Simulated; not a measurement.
# P_N (+1) in a 54-atom cell of GaN (F-43m), part 2 of 2

Wanted: the geometry of P_N at charge +1 in GaN (F-43m), and the states that it brings. We take a cell of 54 host atoms with 1 N taken out and 1 P put in.

Plane-wave PAW DFT, r2SCAN; relaxation and single points of a defect supercell at fixed charge in a uniform background.

So far: The starting structure; Relaxing the atoms, r2SCAN.

## (2) Relaxing the atoms, r2SCAN (continued)

Level of this step: plane-wave PAW DFT, r2SCAN; relaxation of all atoms of a defect supercell at fixed charge in a uniform background; PAW set soft_1.

The steps of the relaxation:

```csv
step,energy less that of the first step (eV),largest force component (eV/Å)
1,0.0000,5.3189
2,-3.5287,1.2512
3,-4.0422,0.2271
4,-4.0435,0.1781
5,-4.0510,0.0294
6,-4.0512,0.0080
```

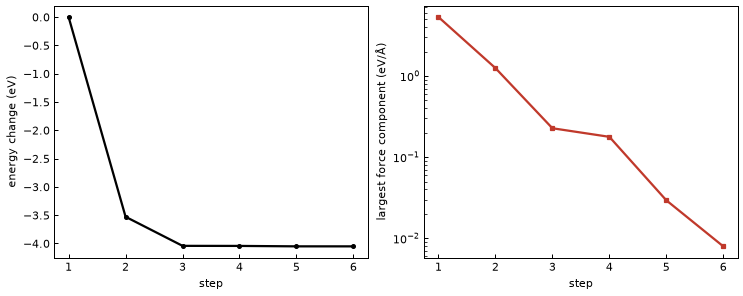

Energy and largest force along the relaxation.

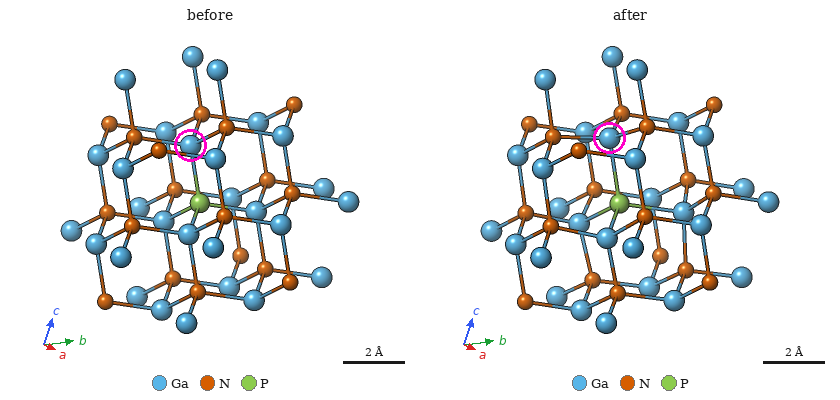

Before and after: the atoms that start within 5 Å of the centre. Ga29, which moves most, is ringed if it is among them.

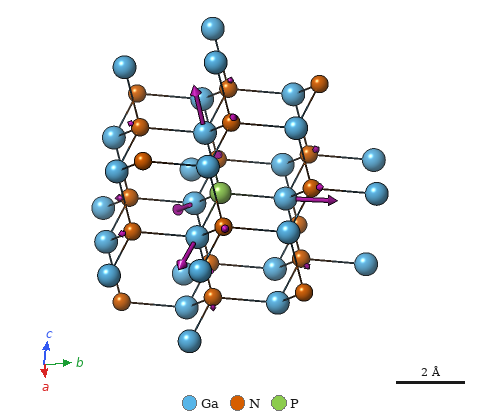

Displacements in the relaxation from the typed sites near the centre, exaggerated, the mean shift taken out; the longest in the cell stands for 0.26 Å.

The atoms that moved most (Å, from the sites as typed, ahead of the random displacement, the mean shift of all atoms taken out):

```csv
atom,dx,dy,dz,length
Ga29,0.154,0.156,-0.137,0.259
Ga33,0.158,-0.137,0.146,0.255
Ga45,-0.137,0.159,0.145,0.255
Ga27,-0.142,-0.141,-0.142,0.245
N26,-0.037,-0.037,0.007,0.052
N10,0.006,-0.037,-0.036,0.052
N22,-0.037,0.006,-0.036,0.052
N34,0.035,0.009,0.035,0.051
```

The largest force component ends at 0.0080 eV/Å, within the tolerance of 0.02 eV/Å. The energy fell by 4.05 eV, counted from the randomly displaced start.

Neighbours of P28 at the end:

```csv
atom,distance (Å)
Ga27,2.183
Ga33,2.202
Ga45,2.204
Ga29,2.216
N44,3.215
N32,3.215
N26,3.220
N12,3.223
N24,3.225
N10,3.225
N22,3.226
N16,3.226
N40,3.228
N34,3.237
N46,3.237
N30,3.241
```

## (3) Single point

This run also reports how far each state near the gap is spread, and the spin density at the nuclei.

File qp1_M1.point/input.yaml:

```yaml
crystal:
  checkpoint: "../qp1_M1.relax.run"
  host: checkpoint
total_charge: 1
basis:
  ecutwfc: 500
  xc_grid: 2
hamiltonian:
  xc: r2scan
  pseudopotentials: { kind: paw, paw: { folder: soft_1 } }
kpoints:
  mp_grid: { grid: [2, 2, 2], shift: [0.5, 0.5, 0.5] }
magnetization:
  spin_polarized: true
  initial_magnetization: 1
  spin_locking: { lock_magnetization: hard }
scf:
  occupations: { method: fixed }
  max_iter: 100
output:
  forces: true
  eigenvalues: true
  charged_corrections:
    epsilon: 6.0
    static_epsilon: 10.56
    defect_position: [0.416667, 0.416667, 0.416667]
  eigenstates: { localisation: true }
  populations: true
  efg: {}
checkpoint:
  read: "../qp1_M1.relax.run"
  write: "../qp1_M1.point.run"
  compress: false
  write_wavefunctions: false
  write_every: 100000
```

Run with:

```
dft run input.yaml --threads 4 --pin off --max-ram 7536MiB --backend cpu --events-out ev --progress --plain --runs-dir out
```

Numbers of over 12 decimals in the logs are rounded to 6 here.

Log:

```text
[...]
crystal.checkpoint: the structure is that of <dir>, a `relax` run, at its step 6: its result, under r2scan at a charge of 1 e; 54 atoms read, 0 with a starting moment; crystal.structure_sha256 for this input is
[...]
Crystal: 54 atoms, lattice volume = 614.353 Å³
Basis set: ecut = 500 eV, 15593 PW (Γ), exchange–correlation on 144×144×144 points (8 copies of the dense FFT grid, shifted against one another)
Bands: 297, of which v1, the nominal top of the filled ones, is band 243 counted from 1 (242 counted from 0)
Symmetry: 1 space group operations
[...]
k-points: 4 of 8 (time reversal used)
[...]
Stability of the state it starts from, as read at its close in the collinear treatment: not read, because the mixer in use, unlike msr1, does not test its closes by its own steps (another_mixer); its run was given moments
Starting moments: Σ|m| = 1 μB on 54 of 54 sites; this step starts from the density that it was given
[...]
SCF iter   1: F=—  HF=-113143.661987 eV  |F-HF|=—  |Δ(HF+E_count)|=         —  Δρ=4.87e-7 (↑3.54e-7 ↓4.87e-7)  dr2=4.55e-9  dr2_τ=1.32e-11  dr2_m=4.95e-11  M=1.000 μB ∫|m|=1.174 μB  β_m=1.20  ethr=2.97e-12  ⟨swp⟩=3.5  Hψ=5860  notcnv=0
[...]
SCF iter   2: F=-113143.661987 eV  HF=-113143.661987 eV  |F-HF|=6.69e-10  |Δ(HF+E_count)|=   1.25e-9  Δρ=3.40e-7 (↑3.04e-7 ↓3.40e-7)  dr2=2.57e-9  dr2_τ=7.58e-12  dr2_m=5.19e-12  M=1.000 μB ∫|m|=1.174 μB  ethr=1.00e-12  ⟨swp⟩=2.0  Hψ=4318  notcnv=0
SCF 1 converged in 2 iterations: F = -113143.661987 eV  dr2 = 2.57e-9
[...]
this state was not tested for a lower state beside it, because the mixer in use, unlike msr1, does not test its closes by its own steps (another_mixer; see scf.mixing.algorithm and scf.lower_state_search)
SCF converged after 2 iterations
Magnetization: 1.0000 μB (243.0000 up, 242.0000 down)
Absolute magnetization: 1.1757 μB (∫|ρ↑−ρ↓|, with the PAW one-centre terms)
[...]
Per-site moments (μB) at R_I (Å): [(3.961872702664146e-5, 0.802863), (0.00883389, 0.800785), (0.0024227, 0.792485), [... 51 left out ...]
Free energy (F): -113143.661987 eV
[...]
Internal energy: -113143.661987 eV  (E = F + TS)
E sigma→0 (E₀):  -113143.661987 eV
Fermi energy:    9.897695 (↑ 9.701166, ↓ 9.897695) eV
[...]
--- Forces (eV/Å), atoms counted from 1 ---
  atom   1  Ga     0.00167815     0.00141166     0.00306722
  atom   2  N     -0.00190137    -0.00035841    -0.00004946
  [... 9 atoms left out ...]
  atom  12  N     -0.00042093    -0.00059447    -0.00003542
  [... 3 atoms left out ...]
  atom  16  N     -0.00022449     0.00199752     0.00082552
  [... 7 atoms left out ...]
  atom  24  N      0.00133066     0.00029562     0.00204524
  [... 2 atoms left out ...]
  atom  27  Ga     0.00253397    -0.00097308     0.00228667
  atom  28  P      0.00305530     0.00362522    -0.00402525
  atom  29  Ga    -0.00678685    -0.00488500     0.00377128
  [... 2 atoms left out ...]
  atom  32  N      0.00026809     0.00298729    -0.00057704
  atom  33  Ga    -0.00649819    -0.00070810    -0.00699449
  [... 10 atoms left out ...]
  atom  44  N     -0.00030740    -0.00250195    -0.00509521
  atom  45  Ga     0.00438624    -0.00095006     0.00097483
  [... 9 atoms left out ...]
  max |Σ_I F_I| component: 4.77e-3 eV/Å
--- PAW observables at the nuclei: V_zz in 10²¹ V/m², potentials from the cell's mean, atoms counted from 1 ---
  [... 22 lines on atoms farther from the defect left out ...]
  atom  12  N  V_zz =    -0.759669   η = 0.5948   by run symmetry: allowed
            electrostatic potential = -517.869708 V   contact ρ = 1412.645136 e/Å³   contact ρ_s (e/Å³): all electrons +0.102631, valence +0.209568
  [... 6 lines on atoms farther from the defect left out ...]
  atom  16  N  V_zz =    +0.981850   η = 0.2624   by run symmetry: allowed
[...]
atom  24  N  V_zz =    -0.724843   η = 0.8026   by run symmetry: allowed
[...]
atom  27  Ga V_zz =    +0.950377   η = 0.2777   by run symmetry: allowed
[...]
atom  28  P  V_zz =    -4.788546   η = 0.9000   by run symmetry: allowed
[...]
atom  29  Ga V_zz =    +5.073091   η = 0.3576   by run symmetry: allowed
[...]
atom  32  N  V_zz =    +0.732894   η = 0.7864   by run symmetry: allowed
[...]
atom  33  Ga V_zz =    +3.556765   η = 0.5233   by run symmetry: allowed
[...]
atom  44  N  V_zz =    -0.701041   η = 0.9644   by run symmetry: allowed
[...]
atom  45  Ga V_zz =    +3.745650   η = 0.4972   by run symmetry: allowed
[...]
--- Charged-cell corrections in eV (Makov–Payne, q = +1.000 e, ε = 6.000 of the electrons, 10.560 with the ions) ---
[...]
E_corr1          = +0.407697  (monopole, q²α_M/2εL)
  F Makov-Payne    = n/a  (the rows are of the electrons' constant alone; dft place-levels tells what screens the charge)
[...]
--- Band table (eV; the first three rows and the last of 8) ---
[...]
[... further k-points left out ...]
--- Löwdin populations: 54 sites ---
  site symbol       q [e]    m [muB]
     0     Ga     12.1478    -0.0007
     1      N      5.7945     0.0118
  [... 9 atoms left out ...]
    11      N      5.7736     0.0939
  [... 3 atoms left out ...]
    15      N      5.7825     0.0608
  [... 7 atoms left out ...]
    23      N      5.7747     0.0900
  [... 2 atoms left out ...]
    26     Ga     12.3157    -0.0111
    27      P      5.0489     0.3012
    28     Ga     12.2994     0.0072
  [... 2 atoms left out ...]
    31      N      5.7753     0.0875
    32     Ga     12.3055     0.0000
  [... 10 atoms left out ...]
    43      N      5.7742     0.0917
    44     Ga     12.3048     0.0010
  [... 9 atoms left out ...]
  spilling = 0.001672 (of n_electrons = 485.000000)
```

The job ended after 1.9 min (4 threads of Arm Neoverse V1, shared host; peak memory 4.8 GiB).

States next to the filling edge at the first k-point, on the run's own zero (eigenstates.tsv). The participation number counts the atoms that a state is spread over, of 54; bands count from 0.

```csv
spin,band,energy (eV),occupation,participation,largest share on,share
down,236,8.958,1.00,31.1,N42,0.06
down,237,8.966,1.00,31.1,N50,0.06
down,238,9.322,1.00,27.6,N6,0.06
down,239,9.333,1.00,9.8,P28,0.25
down,240,9.336,1.00,27.7,N52,0.06
down,241,9.898,1.00,11.7,P28,0.21
down,242,9.954,0.00,10.8,P28,0.23
down,243,12.504,0.00,52.8,N2,0.03
down,244,14.024,0.00,47.0,Ga27,0.05
down,245,14.111,0.00,43.7,Ga29,0.06
down,246,14.116,0.00,44.1,Ga33,0.05
up,237,8.918,1.00,30.5,N42,0.06
up,238,9.236,1.00,26.1,P28,0.10
up,239,9.256,1.00,26.8,P28,0.09
up,240,9.265,1.00,9.6,P28,0.25
up,241,9.656,1.00,19.6,P28,0.14
up,242,9.701,1.00,16.6,P28,0.16
up,243,12.481,0.00,52.8,N2,0.03
up,244,14.015,0.00,47.0,Ga27,0.05
up,245,14.087,0.00,43.4,Ga29,0.06
up,246,14.098,0.00,43.7,Ga33,0.05
up,247,14.291,0.00,49.3,Ga27,0.04
```

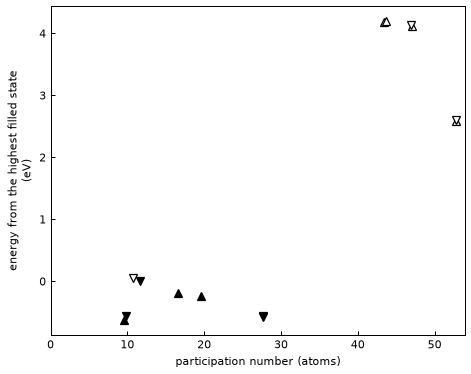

States next to the filling edge at the first k-point: energy against spread. Filled marks are occupied, open marks empty; triangles up and down are the spins.

Löwdin populations of the atoms near the centre, and their excess over far atoms of the same element, which can also hold differences between inequivalent host sites (the log counts sites from 0):

```csv
atom,distance from the centre (Å),electrons,excess
P28,0.01,5.049,-
Ga27,2.19,12.316,0.163
Ga33,2.20,12.306,0.153
Ga29,2.21,12.299,0.147
Ga45,2.21,12.305,0.152
N12,3.21,5.774,-0.022
N32,3.22,5.775,-0.020
N16,3.22,5.782,-0.013
```

The largest moments in the atoms' spheres: P28 0.15, N12 0.07, N44 0.07, N24 0.07, N32 0.07, N40 0.05 μB.

Contact couplings A = (2/3) μ0 ge μB gN μN ρs / (2S h), for each element's most abundant magnetic isotope:

```csv
atom,isotope,distance from the centre (Å),contact spin density (e/Å³),A (MHz)
P28,31P,0.01,0.372,99.7
Ga29,69Ga,2.21,-0.616,-98.3
Ga45,69Ga,2.21,-0.538,-85.8
Ga33,69Ga,2.20,-0.527,-84.1
Ga7,69Ga,4.90,-0.415,-66.2
Ga19,69Ga,4.90,-0.399,-63.6
Ga27,69Ga,2.19,-0.357,-56.9
Ga3,69Ga,4.90,-0.290,-46.3
Ga49,69Ga,3.74,-0.171,-27.3
Ga25,69Ga,4.90,-0.171,-27.3
```

From the caveats of place-levels on the r2SCAN run of this state at a 2×2×2 shifted mesh, each cut to its opening words:

- charge +1 (1 μB): it parts from the run at its places by a charge that spreads by about 1.8 Å along one vector (1.3 Å or more is wide), by its potential at epsilon 6, taken for [...]
- charge +1 (1 μB): its alignment with the host at atomic sites is doubtful: the mean over the far sites moves by -0.0559 eV from their farther parts to their nearer, more than [...]
- charge +1 (1 μB): filled levels lie above empty ones at the fixed electron count
- charge +1 (1 μB): flagged: stability check not made

## (4) Results

```yaml
charge: +1
total_moment: 1.00 μB, locked in the input
energy_gained_in_the_first_finished_relaxation_of_this_state_as_set_up: 4.05 eV, from the randomly displaced start
largest_displacement_from_the_ideal_sites: 0.26 Å
neighbours_of_p28: Ga 2.18, Ga 2.20, Ga 2.20, Ga 2.22, N 3.21, N 3.22, N 3.22, N 3.22, N 3.22, N 3.23, N 3.23, N 3.23, N 3.23, N 3.24 Å
correction_by_place_levels_image_charge_and_alignment_r2scan: 0.34 eV
move_of_p28_off_its_site: 0.01 Å
states_at_the_filling_edge: highest filled above lowest empty
largest_moment_in_an_atom_s_sphere: 0.15 μB on P28
```

In words: At charge +1 the cell relaxes by 4.05 eV from its start (a figure that depends in part on that start) in its first finished relaxation; after the last one (r2SCAN) atoms stand up to 0.26 Å from the ideal sites. place-levels (r2SCAN) holds charge +1 at 1 μB, and puts (+1/0) at 0.02 eV above the valence top, with a gap of 2.17 eV. The energy fell by 4.051 eV from the randomly displaced start; against the sites as typed, Ga29 ends farthest off, by 0.26 Å, once the mean shift is taken out. Against a neutral run at the same places, place-levels reads the difference in charge as wide (1.76 Å where it is widest against the cell, wide from 1.35 Å); the carrier so read can be that of either run. Under r2SCAN at a 2×2×2 shifted mesh, the highest filled level lies above the lowest empty one, over k-points or spin channels, which fixed occupations don't describe. Keep in mind: r2SCAN makes the gap too small and tends to spread out bound carriers.

[Logs are printed without paths, hosts, clocks, repeated set-up lines and the standing remarks that a program may print on its own settings, such as how far it seeks lower states.]

[Hosts, paths, dates, database ids (printed as entryN), source tags and the programs' standing remarks are cut or masked in the printed files.]

[A defect's name tells the site on which it was built; relaxed atoms can leave that site.]

[For some hosts the program warned that the k-mesh of the response run may be too coarse for force constants and the static dielectric constant; such warnings are not shown here.]
